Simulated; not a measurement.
# Atoms in Se

Se, cubic, space group Im3̄m (No. 229), a = 3.346 Å. Cell and atoms were relaxed with PBEsol with D4 dispersion.

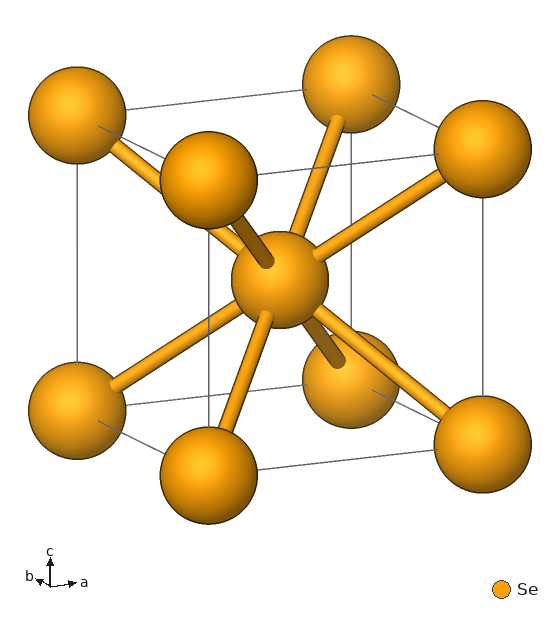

Thin lines mark the conventional cell.

Each Se has eight Se neighbours, 2.90 Å away, at the corners of a regular cube. Taken together, the bonds run through the whole crystal in three dimensions.

With 2 formula units in a cell of 37.5 Å³ the density is 7.00 g/cm³. This is not the usual form of Se, which has the space group P3₁21.

Cost of the run (cell relaxation, PBEsol+D4, Se, 1 atom, k-mesh 16×16×16, cutoff 420 eV): 4.1 s of wall time on 4 threads of Arm Neoverse N1, shared host.
